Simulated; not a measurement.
# Y2H2C: biaxial against axial strain, part 2 of 2

This session takes Y2H2C and sets out to strain the cell in the xy plane and along z independently.

DFT r2SCAN, scalar-relativistic, plane waves, PAW. The steps go on from the part before.

## (13) Point p = -0.050, q = 0.025

The input, input.yaml:

```yaml
crystal:
  lattice:
    - [3.4728189856, 0.0, 0.0]
    - [-1.7364094928, 3.0075494643, 0.0]
    - [0.0, 0.0, 6.1472325]
  atoms:
    - { symbol: "Y", position: [0.3333333333, 0.6666666667, 0.2265] }
    - { symbol: "Y", position: [0.6666666667, 0.3333333333, 0.7735] }
    - { symbol: H, position: [0.3333333333, 0.6666666667, 0.607] }
    - { symbol: H, position: [0.6666666667, 0.3333333333, 0.393] }
    - { symbol: C, position: [0.0, 0.0, 0.0] }
basis:
  ecutwfc: 500
kpoints:
  mp_grid: { grid: [18, 18, 8] }
hamiltonian:
  xc: r2scan
scf:
  occupations: { method: gaussian, width: 0.15 }
output:
  forces: true
  stress: true
  eigenvalues: true
```

Run with:

```bash
$ dft run input.yaml --threads 1 --pin off --max-ram 2560MiB --backend cpu --events-out ev --progress --plain --runs-dir out
```

Log (excerpt; [...] marks lines left out):

```text
[...]
SCF converged after 8 iterations
Free energy (F): -8006.123085 eV
[...]
E sigma→0 (E₀):  -8006.121403 eV
Entropy (-TS):   -0.003363 eV (-0.673 meV/atom)
Fermi energy:    10.315280 eV
[...]
--- Forces (eV/Å), atoms counted from 1 ---
  atom   1  Y     -0.00000000     0.00000000    -0.26667792
  atom   2  Y     -0.00000000    -0.00000000     0.26667792
  atom   3  H      0.00000000     0.00000000    -0.07120729
[...]
--- Stress (GPa, compression-positive) ---
       15.199644      -0.000000       0.000000
        0.000000      15.199644       0.000000
        0.000000       0.000000       0.533916
  P = ⅓ Tr σ = 10.3111 GPa (103.111 kbar)
--- Band table (eV; the first three rows and the last of 266) ---
  k-point 0: bands = ["-32.2778", "-32.1994", "-12.1349", "-11.3878", "-11.3836", "-11.3836", "-11.3252", "-11.3252", "0.8711", "4.8098", "5.9037", "9.9105", "9.9105", "10.9009", "12.6143", "13.7164", "13.7164", "14.8087", "14.8087"]
[...]
```

Run time: 42 s. Hardware: 1 thread of Arm Neoverse V1, shared host; peak memory 0.71 GiB.

## (14) Point p = -0.025, q = -0.050

Changes to input.yaml since step 13:

```diff
@@ -2,5 +2,5 @@
   lattice:
-    - [3.4728189856, 0.0, 0.0]
-    - [-1.7364094928, 3.0075494643, 0.0]
-    - [0.0, 0.0, 6.1472325]
+    - [3.5642089589, 0.0, 0.0]
+    - [-1.7821044794, 3.0866955028, 0.0]
+    - [0.0, 0.0, 5.697435]
   atoms:
```

Run with:

```bash
$ dft run input.yaml --threads 1 --pin off --max-ram 2560MiB --backend cpu --events-out ev --progress --plain --runs-dir out
```

Log (excerpt; [...] marks lines left out):

```text
[...]
SCF converged after 9 iterations
Free energy (F): -8006.146133 eV
[...]
E sigma→0 (E₀):  -8006.144256 eV
Entropy (-TS):   -0.003755 eV (-0.751 meV/atom)
Fermi energy:    10.671845 eV
[...]
--- Forces (eV/Å), atoms counted from 1 ---
  atom   1  Y     -0.00000000     0.00000000     0.58114138
  atom   2  Y      0.00000000    -0.00000000    -0.58114138
  atom   3  H     -0.00000000    -0.00000000     0.18071735
[...]
--- Stress (GPa, compression-positive) ---
       12.533646       0.000000      -0.000000
        0.000000      12.533646       0.000000
       -0.000000       0.000000      16.990715
  P = ⅓ Tr σ = 14.0193 GPa (140.193 kbar)
--- Band table (eV; the first three rows and the last of 266) ---
  k-point 0: bands = ["-31.9195", "-31.7932", "-11.9117", "-11.0922", "-11.0922", "-10.9810", "-10.9810", "-10.9535", "1.0687", "5.4177", "6.0766", "9.7064", "9.7064", "11.3681", "13.8070", "14.0212", "14.0212", "14.5842", "14.5842"]
[...]
```

Wall time 42 s (1 thread of Arm Neoverse V1, shared host); peak memory 0.71 GiB.

## (15) p = -0.025, q = 0.000

Changes to input.yaml since step 14:

```diff
@@ -4,3 +4,3 @@
     - [-1.7821044794, 3.0866955028, 0.0]
-    - [0.0, 0.0, 5.697435]
+    - [0.0, 0.0, 5.9973]
   atoms:
```

Run with:

```bash
$ dft run input.yaml --threads 1 --pin off --max-ram 2560MiB --backend cpu --events-out ev --progress --plain --runs-dir out
```

Log (excerpt; [...] marks lines left out):

```text
[...]
SCF converged after 8 iterations
Free energy (F): -8006.348737 eV
[...]
E sigma→0 (E₀):  -8006.347151 eV
Entropy (-TS):   -0.003172 eV (-0.634 meV/atom)
Fermi energy:    10.049635 eV
[...]
--- Forces (eV/Å), atoms counted from 1 ---
  atom   1  Y     -0.00000000     0.00000000    -0.06880566
  atom   2  Y      0.00000000    -0.00000000     0.06880566
  atom   3  H     -0.00000000     0.00000000     0.02902094
[...]
--- Stress (GPa, compression-positive) ---
        8.112390      -0.000000      -0.000000
       -0.000000       8.112390       0.000000
       -0.000000       0.000000       3.154482
  P = ⅓ Tr σ = 6.4598 GPa (64.598 kbar)
--- Band table (eV; the first three rows and the last of 266) ---
  k-point 0: bands = ["-32.7237", "-32.6397", "-12.5612", "-11.8780", "-11.8780", "-11.8195", "-11.8055", "-11.8055", "0.5573", "4.6011", "5.6147", "9.3857", "9.3857", "10.6316", "12.6723", "13.3321", "13.3321", "14.1087", "14.1087"]
[...]
```

It took 42 s on 1 thread of Arm Neoverse V1, shared host; peak memory 0.72 GiB.

## (16) Point p = -0.025, q = 0.050

Changes to input.yaml since step 15:

```diff
@@ -4,3 +4,3 @@
     - [-1.7821044794, 3.0866955028, 0.0]
-    - [0.0, 0.0, 5.9973]
+    - [0.0, 0.0, 6.297165]
   atoms:
```

Run with:

```bash
$ dft run input.yaml --threads 1 --pin off --max-ram 2560MiB --backend cpu --events-out ev --progress --plain --runs-dir out
```

Log (excerpt; [...] marks lines left out):

```text
Warning: RAYON_NUM_THREADS=1 ignored (pool sized by the plan → 1); use --threads N
[...]
[... 5 set-up lines as earlier in the session ...]
[...]
Crystal: 5 atoms, lattice volume = 69.279 Å³
[...]
  atom   5  C     -0.00000000     0.00000000     0.00000000
[...]
--- Stress (GPa, compression-positive) ---
        4.947880      -0.000000      -0.000000
       -0.000000       4.947880      -0.000000
        0.000000      -0.000000      -8.018563
  P = ⅓ Tr σ = 0.6257 GPa (6.257 kbar)
--- Band table (eV; the first three rows and the last of 266) ---
  k-point 0: bands = ["-33.4820", "-33.4265", "-13.1888", "-12.6224", "-12.6207", "-12.6207", "-12.5739", "-12.5739", "0.1030", "3.8855", "5.1507", "9.1120", "9.1120", "9.9475", "11.6614", "12.6762", "12.6762", "13.6701", "13.6701"]
[...]
```

Wall time 43 s (1 thread of Arm Neoverse V1, shared host); peak memory 0.74 GiB.

## (17) p = 0.000, q = -0.025

Changes to input.yaml since step 16:

```diff
@@ -2,5 +2,5 @@
   lattice:
-    - [3.5642089589, 0.0, 0.0]
-    - [-1.7821044794, 3.0866955028, 0.0]
-    - [0.0, 0.0, 6.297165]
+    - [3.6555989322, 0.0, 0.0]
+    - [-1.8277994661, 3.1658415413, 0.0]
+    - [0.0, 0.0, 5.8473675]
   atoms:
```

Run with:

```bash
$ dft run input.yaml --threads 1 --pin off --max-ram 2560MiB --backend cpu --events-out ev --progress --plain --runs-dir out
```

Log (excerpt; [...] marks lines left out):

```text
Warning: RAYON_NUM_THREADS=1 ignored (pool sized by the plan → 1); use --threads N
[...]
[... 5 set-up lines as earlier in the session ...]
[...]
Crystal: 5 atoms, lattice volume = 67.672 Å³
[...]
--- Stress (GPa, compression-positive) ---
        2.073945       0.000000       0.000000
        0.000000       2.073945       0.000000
        0.000000       0.000000       5.809762
  P = ⅓ Tr σ = 3.3192 GPa (33.192 kbar)
--- Band table (eV; the first three rows and the last of 266) ---
  k-point 0: bands = ["-33.1494", "-33.0597", "-12.9686", "-12.3408", "-12.3408", "-12.2523", "-12.2523", "-12.2349", "0.2756", "4.4276", "5.3518", "8.9176", "8.9176", "10.3862", "12.7454", "12.9646", "12.9646", "13.4723", "13.4723"]
[...]
```

Wall time 44 s (1 thread of Arm Neoverse V1, shared host); peak memory 0.73 GiB.

## (18) Point p = 0.000, q = 0.025

Changes to input.yaml since step 17:

```diff
@@ -4,3 +4,3 @@
     - [-1.8277994661, 3.1658415413, 0.0]
-    - [0.0, 0.0, 5.8473675]
+    - [0.0, 0.0, 6.1472325]
   atoms:
```

Run with:

```bash
$ dft run input.yaml --threads 1 --pin off --max-ram 2560MiB --backend cpu --events-out ev --progress --plain --runs-dir out
```

Log (excerpt; [...] marks lines left out):

```text
[...]
SCF converged after 8 iterations
Free energy (F): -8006.409119 eV
[...]
E sigma→0 (E₀):  -8006.407682 eV
Entropy (-TS):   -0.002873 eV (-0.575 meV/atom)
Fermi energy:    9.238197 eV
[...]
--- Forces (eV/Å), atoms counted from 1 ---
  atom   1  Y     -0.00000000     0.00000000    -0.54132196
  atom   2  Y      0.00000000    -0.00000000     0.54132196
  atom   3  H      0.00000000     0.00000000     0.05195999
[...]
--- Stress (GPa, compression-positive) ---
       -0.741313       0.000000       0.000000
        0.000000      -0.741313      -0.000000
        0.000000      -0.000000      -5.223249
  P = ⅓ Tr σ = -2.2353 GPa (-22.353 kbar)
--- Band table (eV; the first three rows and the last of 266) ---
  k-point 0: bands = ["-33.9046", "-33.8451", "-13.5969", "-13.0775", "-13.0775", "-13.0327", "-13.0196", "-13.0196", "-0.1767", "3.7115", "4.9130", "8.6263", "8.6263", "9.7091", "11.7077", "12.3228", "12.3228", "13.0282", "13.0282"]
[...]
```

Wall time 55 s (1 thread of Arm Neoverse V1, shared host); peak memory 0.74 GiB.

## (19) p = 0.025, q = -0.050

Changes to input.yaml since step 18:

```diff
@@ -2,5 +2,5 @@
   lattice:
-    - [3.6555989322, 0.0, 0.0]
-    - [-1.8277994661, 3.1658415413, 0.0]
-    - [0.0, 0.0, 6.1472325]
+    - [3.7469889055, 0.0, 0.0]
+    - [-1.8734944527, 3.2449875798, 0.0]
+    - [0.0, 0.0, 5.697435]
   atoms:
```

Run with:

```bash
$ dft run input.yaml --threads 1 --pin off --max-ram 2560MiB --backend cpu --events-out ev --progress --plain --runs-dir out
```

Log (excerpt; [...] marks lines left out):

```text
Warning: RAYON_NUM_THREADS=1 ignored (pool sized by the plan → 1); use --threads N
[...]
[... 5 set-up lines as earlier in the session ...]
[...]
Crystal: 5 atoms, lattice volume = 69.275 Å³
[...]
  atom   5  C      0.00000000     0.00000000     0.00000000
[...]
--- Stress (GPa, compression-positive) ---
       -2.985873      -0.000000       0.000000
       -0.000000      -2.985873      -0.000000
        0.000000      -0.000000       8.418806
  P = ⅓ Tr σ = 0.8157 GPa (8.157 kbar)
--- Band table (eV; the first three rows and the last of 266) ---
  k-point 0: bands = ["-33.5520", "-33.4567", "-13.3542", "-12.7728", "-12.7728", "-12.6664", "-12.6664", "-12.6315", "0.0281", "4.2817", "5.1070", "8.5059", "8.5059", "10.1627", "12.5941", "12.5941", "12.8205", "12.9180", "12.9180"]
[...]
```

Run time: 44 s. Hardware: 1 thread of Arm Neoverse V1, shared host; peak memory 0.77 GiB.

## (20) At p = 0.025, q = 0.000

Changes to input.yaml since step 19:

```diff
@@ -4,3 +4,3 @@
     - [-1.8734944527, 3.2449875798, 0.0]
-    - [0.0, 0.0, 5.697435]
+    - [0.0, 0.0, 5.9973]
   atoms:
```

Run with:

```bash
$ dft run input.yaml --threads 1 --pin off --max-ram 2560MiB --backend cpu --events-out ev --progress --plain --runs-dir out
```

Log (excerpt; [...] marks lines left out):

```text
[...]
SCF converged after 8 iterations
Free energy (F): -8006.380216 eV
[...]
E sigma→0 (E₀):  -8006.378620 eV
Entropy (-TS):   -0.003191 eV (-0.638 meV/atom)
Fermi energy:    9.024336 eV
[...]
--- Forces (eV/Å), atoms counted from 1 ---
  atom   1  Y     -0.00000000     0.00000000    -0.35574024
  atom   2  Y      0.00000000    -0.00000000     0.35574024
  atom   3  H      0.00000000     0.00000000     0.11118159
[...]
--- Stress (GPa, compression-positive) ---
       -5.540908       0.000000       0.000000
        0.000000      -5.540908       0.000000
       -0.000000      -0.000000      -2.454942
  P = ⅓ Tr σ = -4.5123 GPa (-45.123 kbar)
--- Band table (eV; the first three rows and the last of 266) ---
  k-point 0: bands = ["-34.3061", "-34.2423", "-13.9848", "-13.5051", "-13.5051", "-13.4348", "-13.4348", "-13.4247", "-0.4280", "3.5664", "4.6948", "8.1917", "8.1917", "9.4877", "11.7649", "11.9845", "11.9845", "12.4427", "12.4427"]
[...]
```

It took 46 s on 1 thread of Arm Neoverse V1, shared host; peak memory 0.78 GiB.

## (21) p = 0.025, q = 0.050

Changes to input.yaml since step 20:

```diff
@@ -4,3 +4,3 @@
     - [-1.8734944527, 3.2449875798, 0.0]
-    - [0.0, 0.0, 5.9973]
+    - [0.0, 0.0, 6.297165]
   atoms:
@@ -23 +23,5 @@
   eigenvalues: true
+  write_density: true
+  write_potential: true
+  elf: true
+  volumetric_format: npy
```

Run with:

```bash
$ dft run input.yaml --threads 1 --pin off --max-ram 2560MiB --backend cpu --events-out ev --progress --plain --runs-dir out
```

Log:

```text
[... 40 lines left out ...]
SCF 1 converged in 8 iterations: F = -8006.220901 eV  dr2 = 2.96e-8
SCF converged after 8 iterations
Free energy (F): -8006.220901 eV
Harris-Foulkes:  -8006.220901 eV  (|F-HF|=6.38e-9)
Internal energy: -8006.218456 eV  (E = F + TS)
E sigma→0 (E₀):  -8006.219679 eV
Entropy (-TS):   -0.002444 eV (-0.489 meV/atom)
Fermi energy:    8.490412 eV
--- Per-component energies (eV) ---
  E_band       = -251.287970
  E_kinetic    = 717.993293
  E_local      = -1361.833221  (includes V_loc(G=0)·N_el)
  E_nonlocal   = 126.771128
  E_hartree    = 438.285795
  E_xc         = -401.512063
  E_vxc        = -533.684739  (∫ρ·V_xc dr)
  E_paw        = -5783.796471  (= ΣΔE_a)
  E_vpaw       = -105.407679  (= ΣTr[D̂ρ^β])
  E_aug_tail   = -0.000839  (compensation charges beyond the density's cutoff)
  E_vtau       = 28.302254  (kinetic-family band-sum trace: ∫τ·v_τ [+ j·A + Jᵃ·Aᵃ] dr)
  E_ewald      = -1741.793397
  E_core_change = -0.332681  (= ΣΔE_core)
  E_smearing   = -0.002444  (= −TS)
  E_closure    = 0.000000  (closes the sum)
  Σ components = -8006.220901   (vs F -8006.220901, Δ=0.00e0)
--- Forces (eV/Å), atoms counted from 1 ---
  atom   1  Y      0.00000000    -0.00000000    -0.90531752
  atom   2  Y     -0.00000000     0.00000000     0.90531752
  atom   3  H     -0.00000000     0.00000000     0.06828525
  atom   4  H      0.00000000    -0.00000000    -0.06828525
  atom   5  C     -0.00000000     0.00000000    -0.00000000
  max |Σ_I F_I| component: 4.77e-18 eV/Å
--- Stress (GPa, compression-positive) ---
       -7.184099      -0.000000      -0.000000
        0.000000      -7.184099      -0.000000
       -0.000000      -0.000000     -11.217522
  P = ⅓ Tr σ = -8.5286 GPa (-85.286 kbar)
--- Band table (eV; the first three rows and the last of 266) ---
  k-point 0: bands = ["-35.0143", "-34.9720", "-14.5901", "-14.1955", "-14.1955", "-14.1619", "-14.1495", "-14.1495", "-0.8309", "2.9377", "4.2782", "7.9256", "7.9256", "8.8642", "10.8129", "11.3852", "11.3852", "12.0262", "12.0262"]
  k-point 1: bands = ["-35.0133", "-34.9730", "-14.5777", "-14.1943", "-14.1943", "-14.1758", "-14.1507", "-14.1507", "-0.8007", "2.7905", "4.4726", "7.9144", "7.9144", "8.5531", "11.1290", "11.3353", "11.3353", "12.1006", "12.1006"]
  k-point 2: bands = ["-35.0108", "-34.9755", "-14.5435", "-14.2134", "-14.1911", "-14.1911", "-14.1539", "-14.1539", "-0.7240", "2.5093", "4.9015", "7.8883", "7.8883", "7.9361", "11.2206", "11.2206", "11.7466", "12.3404", "12.3404"]
  k-point 265: bands = ["-34.9622", "-34.9622", "-14.4815", "-14.4815", "-14.4624", "-14.3545", "-14.2207", "-14.2207", "0.0297", "4.3509", "4.3509", "6.9429", "6.9429", "7.4618", "9.5263", "11.3188", "11.8702", "11.8702", "14.2892"]
```

Run time: 57 s. Hardware: 1 thread of Arm Neoverse V1, shared host; peak memory 0.8 GiB.

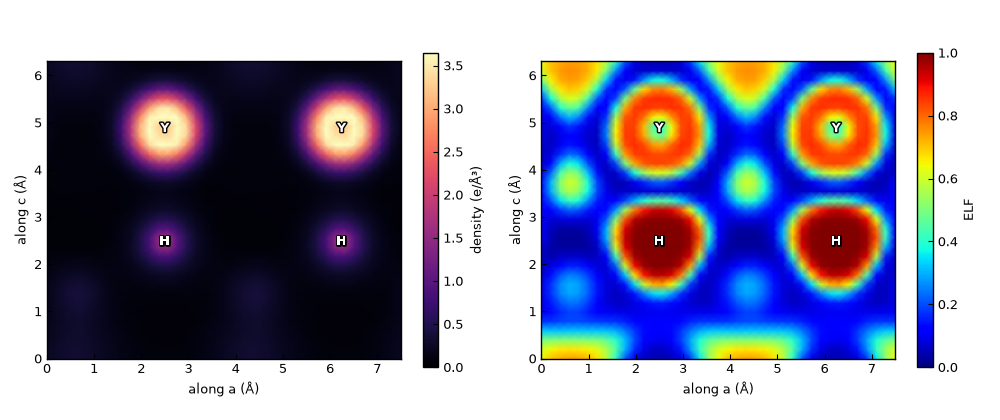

Density (left) and ELF (right) in a lattice plane of the grid's cell (edges 3.75 and 6.30 Å, at 0.333 of the third edge), which holds Y and H. Only atoms in the plane are labelled. Both are smooth fields of the valence electrons: close to the nuclei they are not physical.

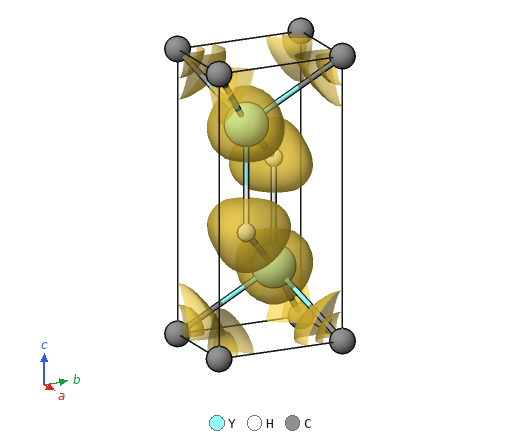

Surface of ELF = 0.77, drawn in one cell.

The highest ELF values outside the cores: 1.00 at H; 0.83 in the shell around C, 0.8 Å from C.

## (22) The scan collected

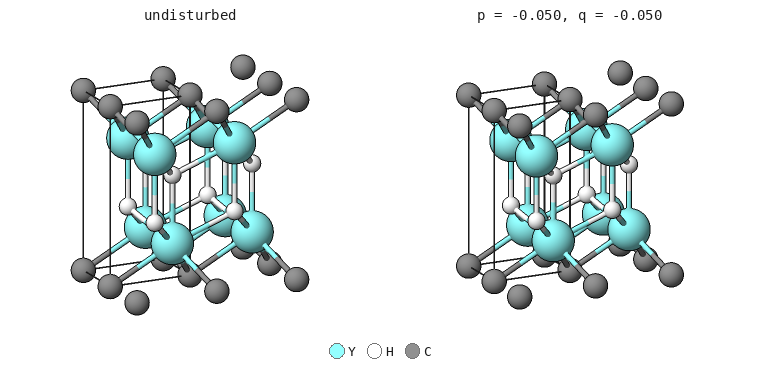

The undisturbed cell and the costliest point of the scan, at one scale, with neighbouring cells.

Energy above the undisturbed cell in meV/atom; points alike by symmetry are filled in, and a dash was not computed:

| p \ q | -0.050 | -0.025 | 0.000 | 0.025 | 0.050 |
| --- | --- | --- | --- | --- | --- |
| -0.050 | 128.2 | 91.7 | 70.4 | 63.0 | 67.8 |
| -0.025 | 58.4 | – | 17.8 | – | 28.7 |
| 0.000 | 25.6 | 6.2 | 0.0 | 5.8 | 22.2 |
| 0.025 | 24.3 | – | 11.5 | – | 43.4 |
| 0.050 | 49.2 | – | 47.7 | – | 87.8 |

Pressure in GPa:

| p \ q | -0.050 | -0.025 | 0.000 | 0.025 | 0.050 |
| --- | --- | --- | --- | --- | --- |
| -0.050 | 23.1 | 18.3 | 14.0 | 10.3 | 7.0 |
| -0.025 | 14.0 | – | 6.5 | – | 0.6 |
| 0.000 | 6.7 | 3.3 | 0.4 | -2.2 | -4.5 |
| 0.025 | 0.8 | – | -4.5 | – | -8.5 |
| 0.050 | -3.9 | – | -8.4 | – | -11.7 |

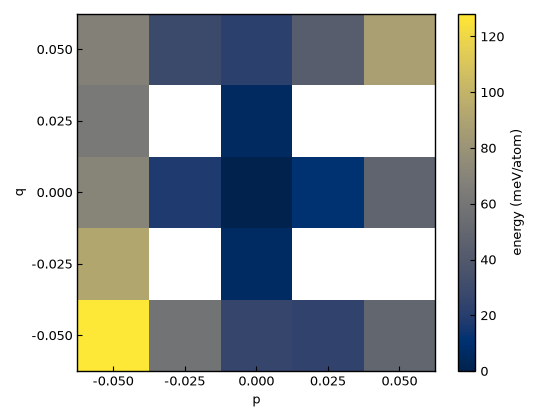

The energy map; blank cells were not computed.

## (23) Results

This closing draws on all 2 parts.

| quantity | value |
| --- | --- |
| highest point | 128.2 meV/atom at (p, q) = (-0.050, -0.050) |
| lowest point away from the origin | 5.8 meV/atom at (0.000, 0.025) |

In words: The undisturbed cell is the lowest computed point. At |p| = |q| = 0.050, points where p and q have the same sign cost 108.0 meV/atom on average, those of opposite sign 58.5: stretching in the plane is cheaper with a contraction along z.
